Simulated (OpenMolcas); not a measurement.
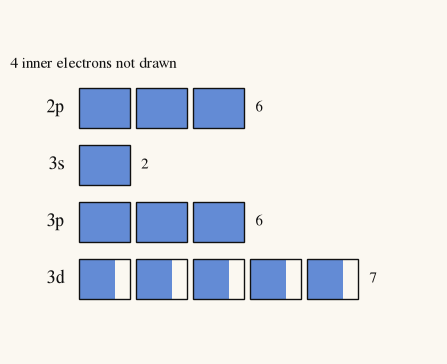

*The outer shells of the leading configuration of the lowest level: a box for each of the 2l + 1 orbitals, shaded by the share of the shell that is filled, with the electron count at the right.*

## Multiconfigurational calculation: Ni³⁺ (part 1 of 2)

Ni³⁺, among 3 point charges of −2.5 e at 1.53 Å, trigonal planar (D3h), whose field is part of the energies. Computed at this level: state-averaged CASSCF, active space 7 electrons in the shell 3d, basis ANO-RCC-VDZP, DKH2 scalar Hamiltonian, spin-orbit coupling by RASSI with atomic mean-field integrals (OpenMolcas).

## Input
```
&GATEWAY
Coord
1

Ni 0.0 0.0 0.0
Basis=ANO-RCC-VDZP
Group=NoSym
NoMove
AngMom=0.0 0.0 0.0
AMFI
XField
3 Angstrom 0
1.530000 0.000000 0.000000 -2.500000
-0.765000 1.325019 0.000000 -2.500000
-0.765000 -1.325019 0.000000 -2.500000
&SEWARD
&RASSCF
FileOrb=start.orb
Symmetry=1
Spin=4
nActEl=7 0 0
Inactive=9
Ras2=5
CIRoot=10 10 1
SDav=10
CIMx=300
Iter=120 100
PrWF=0.3
OrbListing=Nothing
MaxOrb=0
>>> COPY $Project.JobIph JOB001
&RASSCF
FileOrb=start.orb
Symmetry=1
Spin=2
nActEl=7 0 0
Inactive=9
Ras2=5
CIRoot=40 40 1
SDav=40
CIMx=300
Iter=120 100
PrWF=0.3
OrbListing=Nothing
MaxOrb=0
>>> COPY $Project.JobIph JOB002
&RASSI
NrOfJobIphs=2 10 40
1 2 3 4 5 6 7 8 9 10
1 2 3 4 5 6 7 8 9 10 11 12 13 14 15 16 17 18 19 20 21 22 23 24 25 26 27
28 29 30 31 32 33 34 35 36 37 38 39 40
IphNames
JOB001
JOB002
EJob
SpinOrbit
DIPRint=1.0
SOCoupling=1000.0
Subsets=2
Property=9
'ANGMOM' 1 'ANGMOM' 2 'ANGMOM' 3 'MLTPL  1' 1 'MLTPL  1' 2 'MLTPL  1' 3
'AMFI' 1 'AMFI' 2 'AMFI' 3
SOProperty=3
'ANGMOM' 1 'ANGMOM' 2 'ANGMOM' 3
```

The file start.orb holds starting orbitals from an earlier step. A driver script formed the levels outside the program, from RASSI's spin-orbit matrix and the active-space energies, averaged over the components of each term or state.

Hardware: 1 thread of Arm Neoverse V1, 112 GiB of memory available, shared host.

Command:
```bash
OMP_NUM_THREADS=1 MOLCAS_MEM=1689 MOLCAS_PROJECT=a pymolcas a.inp > a.log  # once for each step of the input, in one work folder
```

## The program's output (extracts)
```
--- SEWARD ---
Basis set label: NI.ANO-RCC...5S4P2D1F.

      Electronic valence basis set:
      ------------------
      Associated Effective Charge  28.000000 au
      Associated Actual Charge     28.000000 au
      Nuclear Model: Point charge

      Shell  nPrim  nBasis  Cartesian Spherical Contaminant
         s      21       5        X
         p      15       4        X
         d      10       2                 X
         f       6       1                 X
                  Relativistic Douglas-Kroll-Hess integrals:
                    - DKH order of Hamiltonian: 2
                    - DKH order of Properties : 0
                  Atomic mean-field integrals
--- RASSCF ---
Wave function specifications:
      -----------------------------

      Number of closed shell electrons          18
      Number of electrons in active shells       7
      Max number of holes in RAS1 space          0
      Max nr of electrons in RAS3 space          0
      Number of inactive orbitals                9
      Number of active orbitals                  5
      Number of secondary orbitals              20
      Spin quantum number                      1.5
      State symmetry                             1
Orbital specifications:
      -----------------------

      Symmetry species                           1
                                                 a
      Frozen orbitals                            0
      Inactive orbitals                          9
      Active orbitals                            5
      RAS1 orbitals                              0
      RAS2 orbitals                              5
      RAS3 orbitals                              0
      Secondary orbitals                        20
      Deleted orbitals                           0
      Number of basis functions                 34
      Number of CSFs                            10
      Number of root(s) required                10
      Iter CI   SX   CI       RASSCF       Energy    max ROT     max BLB   max BLB  Level Ln srch  Step   QN
          iter iter root      energy       change     param      element    value   shift minimum  type update
 Nr of preliminary CI iterations:   1
      Total energies have been shifted. Add                -1000.00 au
        1   1    8    0  -524.35202510    0.00E+00  -1.71E-01*  14  27 1  6.86E-01*  0.00   0.00    SX    NO
        2   1    9    0  -524.67132502   -3.19E-01* -7.99E-02    9  22 1  4.30E-01*  0.43   0.00    SX    NO
        3   1    9    0  -524.74258225   -7.13E-02*  4.67E-02    7  20 1 -1.91E-01*  0.11   0.00    SX    NO
        4   1    9    0  -524.75572129   -1.31E-02* -3.50E-02    9  22 1  1.33E-01*  0.29   0.00    SX    NO
        5   1    9    0  -524.76313401   -7.41E-03*  1.27E-02    7  20 1 -9.24E-02*  0.16   0.61    QN   YES
        6   1    8    0  -524.76877310   -5.64E-03*  2.60E-03    8  21 1 -4.15E-03*  0.21   1.03    QN   YES
        7   1    7    0  -524.76880066   -2.76E-05*  1.17E-03   12  15 1 -1.28E-03*  0.21   1.45    LS   YES
        8   1    7    0  -524.76880363   -2.96E-06* -3.74E-04    9  22 1  1.19E-03*  0.21   1.00    QN   YES
        9   1    6    0  -524.76880471   -1.09E-06* -7.85E-05   12  25 1 -2.07E-04*  0.21   1.18    QN   YES
       10   1    5    0  -524.76880475   -3.86E-08* -9.85E-06   11  24 1  1.76E-05   0.21   1.07    QN   YES
       11   1    4    0  -524.76880475   -7.82E-10  -2.13E-06   14  20 1  3.81E-06   0.21   1.21    QN   YES
      Convergence after 11 iterations
       12   1    4    0  -524.76880475   -3.91E-11  -2.13E-06    9  22 1 -4.40E-07   0.21   1.21    QN   YES
      Natural orbitals and occupation numbers for root  1
      sym 1:   1.081228   1.081228   1.918772   1.918772   1.000000
      Natural orbitals and occupation numbers for root  2
      sym 1:   1.918772   1.918772   1.081228   1.081228   1.000000
      Natural orbitals and occupation numbers for root  3
      sym 1:   1.000000   1.970560   1.029440   1.970560   1.029440
::    RASSCF root number  1 Total energy:  -1524.83774563
::    RASSCF root number  2 Total energy:  -1524.83774563
::    RASSCF root number  3 Total energy:  -1524.83680844
::    RASSCF root number  4 Total energy:  -1524.79629477
::    RASSCF root number  5 Total energy:  -1524.79629476
::    RASSCF root number  6 Total energy:  -1524.77240425
::    RASSCF root number  7 Total energy:  -1524.77239031
::    RASSCF root number  8 Total energy:  -1524.71401413
::    RASSCF root number  9 Total energy:  -1524.71401413
::    RASSCF root number 10 Total energy:  -1524.61033546
--- RASSCF ---
Wave function specifications:
      -----------------------------

      Number of closed shell electrons          18
      Number of electrons in active shells       7
      Max number of holes in RAS1 space          0
      Max nr of electrons in RAS3 space          0
      Number of inactive orbitals                9
      Number of active orbitals                  5
      Number of secondary orbitals              20
      Spin quantum number                      0.5
      State symmetry                             1
Orbital specifications:
      -----------------------

      Symmetry species                           1
                                                 a
      Frozen orbitals                            0
      Inactive orbitals                          9
      Active orbitals                            5
      RAS1 orbitals                              0
      RAS2 orbitals                              5
      RAS3 orbitals                              0
      Secondary orbitals                        20
      Deleted orbitals                           0
      Number of basis functions                 34
      Number of CSFs                            40
      Number of root(s) required                40
      Iter CI   SX   CI       RASSCF       Energy    max ROT     max BLB   max BLB  Level Ln srch  Step   QN
          iter iter root      energy       change     param      element    value   shift minimum  type update
 Nr of preliminary CI iterations:   1
      Total energies have been shifted. Add                -1000.00 au
        1   1    9    0  -524.63160319    0.00E+00   5.87E-03   14  27 1 -1.85E-02*  0.19   0.00    SX    NO
        2   1    8    0  -524.63189980   -2.97E-04* -2.54E-03    9  20 1 -1.68E-02*  0.17   0.00    SX    NO
        3   1    8    0  -524.63196471   -6.49E-05* -2.27E-03    9  20 1  9.44E-03*  0.19   0.00    SX    NO
        4   1    8    0  -524.63199808   -3.34E-05* -1.61E-03    9  20 1 -7.64E-03*  0.18   0.00    SX    NO
        5   1    8    0  -524.63201596   -1.79E-05* -6.88E-04    9  20 1  5.58E-03*  0.19   0.57    LS   YES
        6   1    6    0  -524.63203870   -2.27E-05* -2.53E-05    9  20 1 -5.65E-05   0.18   1.00    QN   YES
        7   1    5    0  -524.63203871   -9.87E-09  -1.16E-05    8  21 1 -1.70E-05   0.18   1.38    QN   YES
      Convergence after  7 iterations
        8   1    5    0  -524.63203871   -9.56E-10  -1.16E-05    7  22 1  1.93E-06   0.18   1.38    QN   YES
      Natural orbitals and occupation numbers for root  1
      sym 1:   1.999998   1.499996   1.001262   1.500001   0.998743
      Natural orbitals and occupation numbers for root  2
      sym 1:   1.999998   1.500001   0.998743   1.499996   1.001262
      Natural orbitals and occupation numbers for root  3
      sym 1:   1.830244   1.732037   1.230737   1.741687   0.465294
::    RASSCF root number  1 Total energy:  -1524.74421449
::    RASSCF root number  2 Total energy:  -1524.74421449
::    RASSCF root number  3 Total energy:  -1524.73867003
::    RASSCF root number  4 Total energy:  -1524.73867003
::    RASSCF root number  5 Total energy:  -1524.73580273
::    RASSCF root number  6 Total energy:  -1524.73580273
::    RASSCF root number  7 Total energy:  -1524.73434880
::    RASSCF root number  8 Total energy:  -1524.73406117
::    RASSCF root number  9 Total energy:  -1524.72607328
::    RASSCF root number 10 Total energy:  -1524.72607328
::    RASSCF root number 11 Total energy:  -1524.71011608
::    RASSCF root number 12 Total energy:  -1524.70923714
::    RASSCF root number 13 Total energy:  -1524.70923714
::    RASSCF root number 14 Total energy:  -1524.69903304
::    RASSCF root number 15 Total energy:  -1524.68436949
::    RASSCF root number 16 Total energy:  -1524.68436949
::    RASSCF root number 17 Total energy:  -1524.67312650
::    RASSCF root number 18 Total energy:  -1524.67312650
::    RASSCF root number 19 Total energy:  -1524.67068326
::    RASSCF root number 20 Total energy:  -1524.65853627
::    RASSCF root number 21 Total energy:  -1524.65835853
::    RASSCF root number 22 Total energy:  -1524.64982167
::    RASSCF root number 23 Total energy:  -1524.64732386
::    RASSCF root number 24 Total energy:  -1524.64732386
::    RASSCF root number 25 Total energy:  -1524.63789798
::    RASSCF root number 26 Total energy:  -1524.63789798
::    RASSCF root number 27 Total energy:  -1524.62693999
::    RASSCF root number 28 Total energy:  -1524.62693998
::    RASSCF root number 29 Total energy:  -1524.58129774
::    RASSCF root number 30 Total energy:  -1524.58085309
```

(Continued in part 2.) Outcome of the run: converged.

The OpenMolcas run behind this needed 11 s of wall time on one thread of Arm Neoverse V1. The machine was shared, so the time is rough.
